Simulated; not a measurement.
# The self-interstitial Ga_i (6-fold void) in AlGaN2 (P3m1) at charge +2

Wanted: the geometry of Ga_i (6-fold void) at charge +2 in AlGaN2 (P3m1), and the states that it brings. We take a cell of 72 host atoms with 1 Ga put in.

Method: plane-wave PAW DFT, PBEsol; relaxation and single points of a defect supercell at fixed charge in a uniform background.

### Step 1. The structure

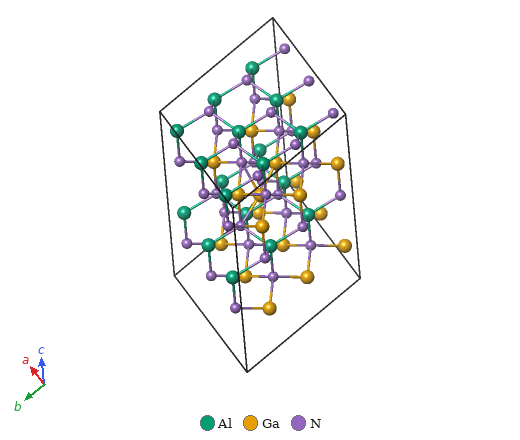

The starting structure, seen from a free direction (aluminium teal, gallium orange, nitrogen purple).

The cell holds 73 atoms: 18 Al, 19 Ga and 36 N. Cell: a = 9.440 Å, b = 9.440 Å, c = 10.193 Å, α = 90.0°, β = 90.0°, γ = 120.0°. It derives from AlGaN2 (space group P3m1). Nearest the centre at fractional (0.209, 0.271, 0.152): Ga73 at 0.00 Å, N3 at 1.86 Å, N11 at 1.86 Å, Al37 at 1.86 Å, Ga2 at 1.86 Å, Ga10 at 1.86 Å, N36 at 1.93 Å, N51 at 2.80 Å. The cell carries charge +2.

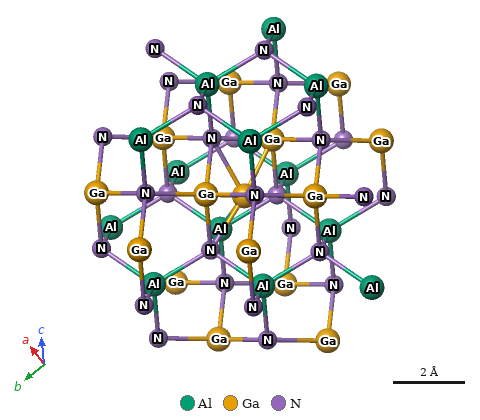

The atoms within 5 Å of the centre.

As a file:

```xyz
73
Lattice="9.4401 0.0000 0.0000 -4.7200 8.1753 0.0000 0.0000 0.0000 10.1926" Properties=species:S:1:pos:R:3 pbc="T T T"
Al    0.0000    0.0000    5.0939
Ga    1.5733    0.9084    2.5339
N     1.5733    0.9084    0.5736
N     0.0000    0.0000    3.1959
Al    0.0000    0.0000   10.1902
Ga    1.5733    0.9084    7.6302
N     1.5733    0.9084    5.6700
N     0.0000    0.0000    8.2923
Al   -1.5733    2.7251    5.0939
Ga    0.0000    3.6335    2.5339
N     0.0000    3.6335    0.5736
N    -1.5733    2.7251    3.1959
Al   -1.5733    2.7251   10.1902
Ga    0.0000    3.6335    7.6302
N     0.0000    3.6335    5.6700
N    -1.5733    2.7251    8.2923
Al   -3.1467    5.4502    5.0939
Ga   -1.5733    6.3586    2.5339
N    -1.5733    6.3586    0.5736
N    -3.1467    5.4502    3.1959
Al   -3.1467    5.4502   10.1902
Ga   -1.5733    6.3586    7.6302
N    -1.5733    6.3586    5.6700
N    -3.1467    5.4502    8.2923
Al    3.1467    0.0000    5.0939
Ga    4.7200    0.9084    2.5339
N     4.7200    0.9084    0.5736
N     3.1467    0.0000    3.1959
Al    3.1467    0.0000   10.1902
Ga    4.7200    0.9084    7.6302
N     4.7200    0.9084    5.6700
N     3.1467    0.0000    8.2923
Al    1.5733    2.7251    5.0939
Ga    3.1467    3.6335    2.5339
N     3.1467    3.6335    0.5736
N     1.5733    2.7251    3.1959
Al    1.5733    2.7251   10.1902
Ga    3.1467    3.6335    7.6302
N     3.1467    3.6335    5.6700
N     1.5733    2.7251    8.2923
Al    0.0000    5.4502    5.0939
Ga    1.5733    6.3586    2.5339
N     1.5733    6.3586    0.5736
N     0.0000    5.4502    3.1959
Al    0.0000    5.4502   10.1902
Ga    1.5733    6.3586    7.6302
N     1.5733    6.3586    5.6700
N     0.0000    5.4502    8.2923
Al    6.2934    0.0000    5.0939
Ga    7.8667    0.9084    2.5339
N     7.8667    0.9084    0.5736
N     6.2934    0.0000    3.1959
Al    6.2934    0.0000   10.1902
Ga    7.8667    0.9084    7.6302
N     7.8667    0.9084    5.6700
N     6.2934    0.0000    8.2923
Al    4.7200    2.7251    5.0939
Ga    6.2934    3.6335    2.5339
N     6.2934    3.6335    0.5736
N     4.7200    2.7251    3.1959
Al    4.7200    2.7251   10.1902
Ga    6.2934    3.6335    7.6302
N     6.2934    3.6335    5.6700
N     4.7200    2.7251    8.2923
Al    3.1467    5.4502    5.0939
Ga    4.7200    6.3586    2.5339
N     4.7200    6.3586    0.5736
N     3.1467    5.4502    3.1959
Al    3.1467    5.4502   10.1902
Ga    4.7200    6.3586    7.6302
N     4.7200    6.3586    5.6700
N     3.1467    5.4502    8.2923
Ga    0.6945    2.2177    1.5518
```

Screening for the image-charge correction: ε∞ = (5.11, 5.11, 5.28), ε0 = (9.11, 9.11, 10.27), from a response run on this crystal (DFPT, PBEsol) at that run's own cell.

The cell's shortest repeat is 9.4 Å.

The run is spin-polarised, with the moment locked to 1 μB.

### Step 2. Relaxation, PBEsol

Each atom starts 0.05 Å or so off its site in a random direction: a symmetric start keeps its symmetry, and would miss off-centre moves and Jahn–Teller distortions. Forces are taken at one point at (¼, ¼, ¼). The cell holds 2 electrons fewer than the neutral one, with a uniform background that keeps it neutral on the whole. The electron count is odd, so at least one spin is unpaired; this run locks the moment at 1 μB.

The input, qp2_M1.relax/input.yaml:

```yaml
crystal:
  lattice:
    - [3.14668549, 0.0, 0.0]
    - [-1.57334275, 2.72510957, 0.0]
    - [0.0, 0.0, 5.09631801]
  atoms:
    - { symbol: Al, position: [0.0, 0.0, 0.99952902] }
    - { symbol: Ga, position: [0.66666667, 0.33333333, 0.4972043] }
    - { symbol: "N", position: [0.66666667, 0.33333333, 0.11255905] }
    - { symbol: "N", position: [0.0, 0.0, 0.62710764] }
  supercell: [3, 3, 2]
  defects:
    - { interstitial: { symbol: Ga, position: [0.209209, 0.271271, 0.152244] } }
total_charge: 2
basis:
  ecutwfc: 420
  xc_grid: 2
hamiltonian:
  xc: pbesol
kpoints:
  mp_grid: { grid: [1, 1, 1], shift: [0.25, 0.25, 0.25] }
magnetization:
  spin_polarized: true
  initial_magnetization: 1
  spin_locking: { lock_magnetization: hard }
scf:
  occupations: { method: fixed }
  max_iter: 60
output:
  forces: true
  charged_corrections: { epsilon: [5.11, 5.11, 5.28], static_epsilon: [9.11, 9.11, 10.27] }
relax:
  f_tol: 0.02
  max_steps: 80
  random_displacement: { amplitude: 0.05, seed: 7774 }
checkpoint:
  write: "../qp2_M1.relax.run"
  compress: false
  write_wavefunctions: true
  write_every: 100000
```

Run with:

```console
$ dft run input.yaml --threads 4 --pin off --max-ram 7536MiB --backend cpu --events-out ev --progress --plain --runs-dir out
```

Numbers of over 12 decimals in the logs are rounded to 6 here.

What it wrote:

```text
[... repeated set-up lines and file paths are left out, and long positions are rounded to six places ...]
Engine: dft, aarch64-unknown-linux-gnu
Pseudopotentials: kind: paw
Pseudopotential: Al, paw, valence charge 3, recommended cutoff 420 eV (normal), Al.paw
Pseudopotential: Ga, paw, valence charge 13, recommended cutoff 420 eV (normal), Ga.paw
Pseudopotential: N, paw, valence charge 5, recommended cutoff 420 eV (normal), N.paw
Functional definition: PBEsol
  exchange = pbesol_x
  correlation = pbesol_c
Crystal: 73 atoms, lattice volume = 786.622 Å³
Basis set: ecut = 420 eV, 15335 PW (Γ), exchange–correlation on 128×128×144 points (8 copies of the dense FFT grid, shifted against one another)
Bands: 313, of which v1, the nominal top of the filled ones, is band 240 counted from 1 (239 counted from 0)
Symmetry: 1 space group operations
k-points: 1
Non-local potential: Al, projectors of the file, l = 0: 2, l = 1: 2, l = 2: 1
Non-local potential: Ga, projectors of the file, l = 0: 2, l = 1: 2, l = 2: 3, l = 3: 1
Non-local potential: N, projectors of the file, l = 0: 2, l = 1: 2, l = 2: 1
PAW form: soft (Blöchl's): semilocal exchange-correlation on the pseudo side does not see the compensation charge
PAW frozen core: Al, regenerated for the run's functional, and the local potential with it (the file was generated under x = pbe(κ = 0.804, μ = 0.219515), c = pbe(β = 0.066725))
PAW frozen core: Ga, regenerated for the run's functional, and the local potential with it (the file was generated under x = pbe(κ = 0.804, μ = 0.219515), c = pbe(β = 0.066725))
PAW frozen core: N, regenerated for the run's functional, and the local potential with it (the file was generated under x = pbe(κ = 0.804, μ = 0.219515), c = pbe(β = 0.066725))
PAW one-centre angular grid: Al, 110 points (default); XC on 64 Gauss nodes
PAW one-centre angular grid: Ga, 590 points (default); XC on 64 Gauss nodes
PAW one-centre angular grid: N, 110 points (default); XC on 64 Gauss nodes
Initial density: superposition of atomic densities (chi_scale 0.1, normalization cell, long waves kept (reshape's long-wave potential 0.34 eV rms))
Starting moments: Σ|m| = 1 μB on 73 of 73 sites
Initial wavefunctions: pseudopotential atomic-orbital guess
Functional: x = pbesol(κ = 0.804, μ = 0.123457), c = pbesol(β = 0.046)
SCF iter   1: F=—  HF=-94300.465410 eV  |F-HF|=—  |Δ(HF+E_count)|=         —  Δρ=6.01e-2 (↑5.96e-2 ↓6.01e-2)  dr2=1.15e2  dr2_m=1.31e-1  M=1.000 μB ∫|m|=1.051 μB  β_m=0.30  ethr=3.10e-3  ⟨swp⟩=5.0  Hψ=2068  notcnv=0  defer=142
preconditioner: auto → Resta (q_TF=auto, 2.512 Å⁻¹)  ε∞=3.9  [insulator: Δε(μ)=1.266 eV  Ē_g=16.910 eV  n_scr=212 (ndim 8)  ℏωp=29.0 eV  f_vac=0.000  ε∞_Penn≈3.9]
spin=Collinear: Resta preconditioning applied to the charge; magnetization (m = ρ↑ − ρ↓) channel mixes plain (no charge-response kernel on spin).
SCF iter   2: F=—  HF=-94275.045962 eV  |F-HF|=—  |Δ(HF+E_count)|=    2.54e1  Δρ=3.35e-2 (↑3.31e-2 ↓3.35e-2)  dr2=3.46e1  dr2_m=6.32e-2  M=1.000 μB ∫|m|=1.053 μB  β_m=0.46  ethr=3.10e-3  ⟨swp⟩=3.0  Hψ=1127  notcnv=0  defer=143
SCF iter   3: F=—  HF=-94264.539888 eV  |F-HF|=—  |Δ(HF+E_count)|=    1.05e1  Δρ=1.16e-2 (↑1.15e-2 ↓1.16e-2)  dr2=3.02e0  dr2_m=8.84e-3  M=1.000 μB ∫|m|=1.076 μB  β_m=0.67  ethr=3.10e-3  ⟨swp⟩=3.0  Hψ=970  notcnv=0  defer=141
SCF iter   4: F=—  HF=-94263.731558 eV  |F-HF|=—  |Δ(HF+E_count)|=   8.08e-1  Δρ=2.03e-3 (↑2.03e-3 ↓1.99e-3)  dr2=9.48e-2  dr2_m=2.19e-4  M=1.000 μB ∫|m|=1.102 μB  β_m=0.81  ethr=6.30e-4  ⟨swp⟩=4.0  Hψ=1129  notcnv=0  defer=143
SCF iter   5: F=—  HF=-94263.758545 eV  |F-HF|=—  |Δ(HF+E_count)|=   2.70e-2  Δρ=1.23e-3 (↑1.23e-3 ↓1.20e-3)  dr2=4.09e-2  dr2_m=5.63e-5  M=1.000 μB ∫|m|=1.103 μB  β_m=0.73  ethr=1.98e-5  ⟨swp⟩=3.0  Hψ=975  notcnv=0  defer=143
SCF iter   6: F=—  HF=-94263.751018 eV  |F-HF|=—  |Δ(HF+E_count)|=   7.53e-3  Δρ=2.29e-4 (↑2.29e-4 ↓2.25e-4)  dr2=1.45e-3  dr2_m=3.50e-6  M=1.000 μB ∫|m|=1.105 μB  β_m=0.75  ethr=8.54e-6  ⟨swp⟩=3.0  Hψ=971  notcnv=0  defer=143
SCF iter   7: F=—  HF=-94263.751791 eV  |F-HF|=—  |Δ(HF+E_count)|=   7.74e-4  Δρ=8.81e-5 (↑8.81e-5 ↓8.67e-5)  dr2=2.33e-4  dr2_m=1.55e-7  M=1.000 μB ∫|m|=1.105 μB  β_m=0.74  ethr=3.03e-7  ⟨swp⟩=2.0  Hψ=1106  notcnv=0  defer=143
SCF iter   8: F=—  HF=-94263.751823 eV  |F-HF|=—  |Δ(HF+E_count)|=   3.17e-5  Δρ=4.32e-5 (↑4.28e-5 ↓4.32e-5)  dr2=5.17e-5  dr2_m=2.99e-8  M=1.000 μB ∫|m|=1.105 μB  β_m=0.77  ethr=4.86e-8  ⟨swp⟩=2.0  Hψ=967  notcnv=0  defer=143
SCF iter   9: F=-94263.751832 eV  HF=-94263.751833 eV  |F-HF|=7.42e-7  |Δ(HF+E_count)|=   1.00e-5  Δρ=1.60e-5 (↑1.59e-5 ↓1.60e-5)  dr2=8.87e-6  dr2_m=1.25e-8  M=1.000 μB ∫|m|=1.105 μB  ethr=2.09e-9  ⟨swp⟩=2.0  Hψ=2079  notcnv=0
SCF 1 converged in 9 iterations: F = -94263.751832 eV  dr2 = 8.87e-6
  greatest PAW one-centre occupation: 0.997 electrons in one spin orbital (limit 2), on the Ga atom at site 72 (counted from 0), in its partial waves of l = 2
relax step   1: F+E_penalty+E_count = -94263.75183202 eV  Δ(F+E_penalty+E_count) = +0.000e0 eV  max|allowed force component| = 1.441e1 eV/Å  Δτ_max = 0.0000 Å  (9 SCF iters, dr2 threshold 1.00e-5 eV, accepted)
[... the SCF cycles and remarks between the steps are left out from here to the last step ...]
relax step   2: F+E_penalty+E_count = -94272.51771465 eV  Δ(F+E_penalty+E_count) = -8.766e0 eV  max|allowed force component| = 5.040e0 eV/Å  Δτ_max = 0.1957 Å  (7 SCF iters, dr2 threshold 1.00e-4 eV, accepted)
relax step   3: F+E_penalty+E_count = -94275.83828060 eV  Δ(F+E_penalty+E_count) = -3.321e0 eV  max|allowed force component| = 1.631e0 eV/Å  Δτ_max = 0.1926 Å  (7 SCF iters, dr2 threshold 1.00e-4 eV, accepted)
relax step   4: F+E_penalty+E_count = -94276.41507440 eV  Δ(F+E_penalty+E_count) = -5.768e-1 eV  max|allowed force component| = 5.457e-1 eV/Å  Δτ_max = 0.2000 Å  (6 SCF iters, dr2 threshold 1.00e-4 eV, accepted)
relax step   5: F+E_penalty+E_count = -94276.66706722 eV  Δ(F+E_penalty+E_count) = -2.520e-1 eV  max|allowed force component| = 2.594e-1 eV/Å  Δτ_max = 0.2000 Å  (7 SCF iters, dr2 threshold 3.12e-5 eV, accepted)
relax step   6: F+E_penalty+E_count = -94276.73331210 eV  Δ(F+E_penalty+E_count) = -6.624e-2 eV  max|allowed force component| = 1.705e-1 eV/Å  Δτ_max = 0.1416 Å  (7 SCF iters, dr2 threshold 7.53e-6 eV, accepted)
relax step   7: F+E_penalty+E_count = -94276.75111939 eV  Δ(F+E_penalty+E_count) = -1.781e-2 eV  max|allowed force component| = 1.677e-1 eV/Å  Δτ_max = 0.1160 Å  (7 SCF iters, dr2 threshold 6.56e-6 eV, accepted)
relax step   8: F+E_penalty+E_count = -94276.75977780 eV  Δ(F+E_penalty+E_count) = -8.658e-3 eV  max|allowed force component| = 7.419e-2 eV/Å  Δτ_max = 0.0454 Å  (5 SCF iters, dr2 threshold 1.21e-5 eV, accepted)
relax step   9: F+E_penalty+E_count = -94276.76134823 eV  Δ(F+E_penalty+E_count) = -1.570e-3 eV  max|allowed force component| = 2.978e-2 eV/Å  Δτ_max = 0.0355 Å  (6 SCF iters, dr2 threshold 1.08e-6 eV, accepted)
relax step  10: F+E_penalty+E_count = -94276.76129629 eV  Δ(F+E_penalty+E_count) = +5.194e-5 eV  max|allowed force component| = 4.824e-2 eV/Å  Δτ_max = 0.0084 Å  (6 SCF iters, rejected (line search))
relax step  11: F+E_penalty+E_count = -94276.76134829 eV  Δ(F+E_penalty+E_count) = -6.024e-8 eV  max|allowed force component| = 2.985e-2 eV/Å  Δτ_max = 0.0000 Å  (6 SCF iters, accepted)
relax step  12: F+E_penalty+E_count = -94276.76129329 eV  Δ(F+E_penalty+E_count) = +5.500e-5 eV  max|allowed force component| = 4.841e-2 eV/Å  Δτ_max = 0.0085 Å  (6 SCF iters, rejected (line search))
SCF iter   1: F=—  HF=-94276.761209 eV  |F-HF|=—  |Δ(HF+E_count)|=         —  Δρ=1.92e-4 (↑1.79e-4 ↓1.92e-4)  dr2=6.12e-4  dr2_m=3.03e-6  M=1.000 μB ∫|m|=1.127 μB  β_m=0.30  ethr=1.18e-6  ⟨swp⟩=4.0  Hψ=1325  notcnv=0  defer=143
SCF iter   2: F=—  HF=-94276.761100 eV  |F-HF|=—  |Δ(HF+E_count)|=   1.09e-4  Δρ=1.35e-4 (↑1.26e-4 ↓1.35e-4)  dr2=3.16e-4  dr2_m=1.54e-6  M=1.000 μB ∫|m|=1.127 μB  β_m=0.65  ethr=1.28e-7  ⟨swp⟩=1.0  Hψ=642  notcnv=0  defer=134
SCF iter   3: F=—  HF=-94276.760992 eV  |F-HF|=—  |Δ(HF+E_count)|=   1.08e-4  Δρ=1.57e-5 (↑1.54e-5 ↓1.57e-5)  dr2=6.06e-6  dr2_m=1.02e-8  M=1.000 μB ∫|m|=1.127 μB  β_m=0.69  ethr=6.60e-8  ⟨swp⟩=2.0  Hψ=929  notcnv=0  defer=134
SCF iter   4: F=—  HF=-94276.761708 eV  |F-HF|=—  |Δ(HF+E_count)|=   7.16e-4  Δρ=7.14e-6 (↑7.14e-6 ↓7.06e-6)  dr2=1.30e-6  dr2_m=1.04e-9  M=1.000 μB ∫|m|=1.127 μB  β_m=0.71  ethr=1.26e-9  ⟨swp⟩=2.0  Hψ=971  notcnv=0  defer=134
SCF iter   5: F=—  HF=-94276.761707 eV  |F-HF|=—  |Δ(HF+E_count)|=   2.40e-7  Δρ=3.17e-6 (↑3.17e-6 ↓3.16e-6)  dr2=3.05e-7  dr2_m=1.40e-10  M=1.000 μB ∫|m|=1.127 μB  β_m=0.67  ethr=2.71e-10  ⟨swp⟩=2.0  Hψ=964  notcnv=0  defer=134
SCF iter   6: F=-94276.761707 eV  HF=-94276.761707 eV  |F-HF|=8.02e-9  |Δ(HF+E_count)|=   5.24e-8  Δρ=7.48e-7 (↑7.48e-7 ↓7.37e-7)  dr2=1.84e-8  dr2_m=2.08e-11  M=1.000 μB ∫|m|=1.127 μB  ethr=2.09e-11  ⟨swp⟩=3.0  Hψ=1592  notcnv=0
SCF 13 converged in 6 iterations: F = -94276.761707 eV  dr2 = 1.84e-8
relax step  13: F+E_penalty+E_count = -94276.76170725 eV  Δ(F+E_penalty+E_count) = -3.590e-4 eV  max|allowed force component| = 1.043e-2 eV/Å  Δτ_max = 0.0042 Å  (6 SCF iters, accepted)
NSCF: frozen V_eff on 1 k-points
the band table was solved once a step of the walk had ended and its energy, with any forces and stress, was formed, with the checks that follow a solve (2615 applications of the Hamiltonian). They found nothing against the state; [...]
SCF converged after 6 iterations
Stability checked in part: among states of this total moment the steps that led to this state did not find it unstable. No probe was made; neither looks for a lower state of another moment (fixed_total_moment; see scf.lower_state_search)
Magnetization: 1.0000 μB (240.0000 up, 239.0000 down)
Absolute magnetization: 1.0971 μB (∫|ρ↑−ρ↓|, with the PAW one-centre terms)
Spin contamination: 0.0014 ħ² per cell (⟨S²⟩ above its minimum at these occupations)
Per-site moments (μB) at R_I (Å): [(0.000736703, 0.776831), (0.00231643, 0.768102), (0.041188, 0.813550), [... 70 left out ...]
Free energy (F): -94276.761707 eV
Harris-Foulkes:  -94276.761707 eV  (|F-HF|=8.02e-9)
Internal energy: -94276.761707 eV  (E = F + TS)
E sigma→0 (E₀):  -94276.761707 eV
Fermi energy:    10.657677 (↑ 10.657677, ↓ 8.433328) eV
--- Per-component energies (eV) ---
  E_band       = 48.449205
  E_kinetic    = 7402.118241
  E_local      = -47994.626455  (includes V_loc(G=0)·N_el)
  E_nonlocal   = 9985.340903
  E_hartree    = 21867.543728
  E_xc         = -4169.487937
  E_vxc        = -4389.213676  (∫ρ·V_xc dr)
  E_paw        = -49710.986220  (= ΣΔE_a)
  E_vpaw       = -8690.259914  (= ΣTr[D̂ρ^β])
  E_aug_tail   = 0.001902  (compensation charges beyond the density's cutoff)
  E_ewald      = -31674.418507
  E_core_change = 17.752639  (= ΣΔE_core)
  E_smearing   = -0.000000  (= −TS)
  E_closure    = 0.000000  (closes the sum)
  E_deformation_potential = 35.999464  (in the stress; not in F)
  Σ components = -94276.761707   (vs F -94276.761707, Δ=0.00e0)
--- Forces (eV/Å), atoms counted from 1 ---
  atom   1  Al    -0.00001452     0.00140684    -0.00167558
  atom   2  Ga    -0.00039626     0.00282418     0.00014619
  atom   3  N      0.00017792    -0.00060422    -0.00103843
  [... 1 atom left out ...]
  atom   5  Al    -0.00000268     0.00197563     0.00239484
  [... 4 atoms left out ...]
  atom  10  Ga    -0.00005462     0.01042468     0.00004048
  atom  11  N     -0.00048741     0.00315773     0.00023007
  [... 1 atom left out ...]
  atom  13  Al    -0.00072466    -0.00299545     0.00055714
  [... 22 atoms left out ...]
  atom  36  N      0.00857594    -0.00338902    -0.00335989
  atom  37  Al     0.00111857    -0.00270111    -0.00008018
  [... 13 atoms left out ...]
  atom  51  N     -0.00053454    -0.00106984    -0.00063475
  [... 21 atoms left out ...]
  atom  73  Ga     0.00024605    -0.00437356     0.00035259
  max |Σ_I F_I| component: 7.80e-5 eV/Å
--- Charged-cell corrections in eV (Makov–Payne, q = +2.000 e, ε = [9.110, 9.110, 10.270]) ---
  F (periodic)     = -94276.761707  (uncorrected; the corrections below are reported, never added to it)
  E_corr1          = +0.938709  (monopole, q²α_M/2ε̄L, of the cell on which ε is isotropic)
  F Makov-Payne    = -94275.822999  (F + E_corr1; no measured alignment; for a localised charge, not one spread in a band: unchecked)
  no potential alignment in this run, which stands beside a crystal: run the host's input off dft write-host-input, and read the two finished runs by dft place-levels (neither reads a slab, a wire or a sheet, whose cell leaves a vacuum)
--- Band table (eV) ---
  k-point 0 ↑: bands = ["-6.9656", "-6.6982", "-6.6132", "-6.5525", [... 305 left out ...] "17.9187", "17.9738", "18.0508", "18.0627"]
  k-point 0 ↓: bands = ["-6.9061", "-6.6680", "-6.5748", "-6.5279", [... 305 left out ...] "17.9298", "17.9921", "18.0611", "18.0736"]
--- Relaxed structure (13 steps of the walk, 11 accepted, 0 SCFs on fresh bases) ---
  F+E_penalty+E_count = -94276.76170725 eV   max|allowed force component| = 1.043e-2 eV/Å
  atoms:
    - { symbol: Al, position: [-0.000156, -0.003076, 0.503577] }
    - { symbol: Ga, position: [0.226673, 0.103831, 0.266144] }
    - { symbol: N, position: [0.223522, 0.120384, 0.054770] }
    [... 1 atom left out ...]
    - { symbol: Al, position: [-0.003463, -0.009482, 0.991013] }
    [... 4 atoms left out ...]
    - { symbol: Ga, position: [0.223873, 0.446357, 0.312860] }
    - { symbol: N, position: [0.221927, 0.440436, 0.024186] }
    [... 1 atom left out ...]
    - { symbol: Al, position: [-0.007459, 0.344007, 0.976455] }
    [... 22 atoms left out ...]
    - { symbol: N, position: [0.343612, 0.330745, 0.325602] }
    - { symbol: Al, position: [0.354654, 0.344441, 0.976376] }
    [... 13 atoms left out ...]
    - { symbol: N, position: [0.899767, 0.119912, 0.054363] }
    [... 21 atoms left out ...]
    - { symbol: Ga, position: [0.129463, 0.256052, 0.135747] }
```

It took 5.1 min on 4 threads of Arm Neoverse V1, shared host; peak memory 2.8 GiB; 20 min of CPU time.

(Continued in part 2 of 3.)

[Logs are printed without paths, hosts, clocks, repeated set-up lines and the standing remarks that a program may print on its own settings, such as how far it seeks lower states.]

[Hosts, paths, dates, database ids (printed as entryN), source tags and the programs' standing remarks are cut or masked in the printed files.]

[A defect's name tells the site on which it was built; relaxed atoms can leave that site.]

[For some hosts the program warned that the k-mesh of the response run may be too coarse for force constants and the static dielectric constant; such warnings are not shown here.]
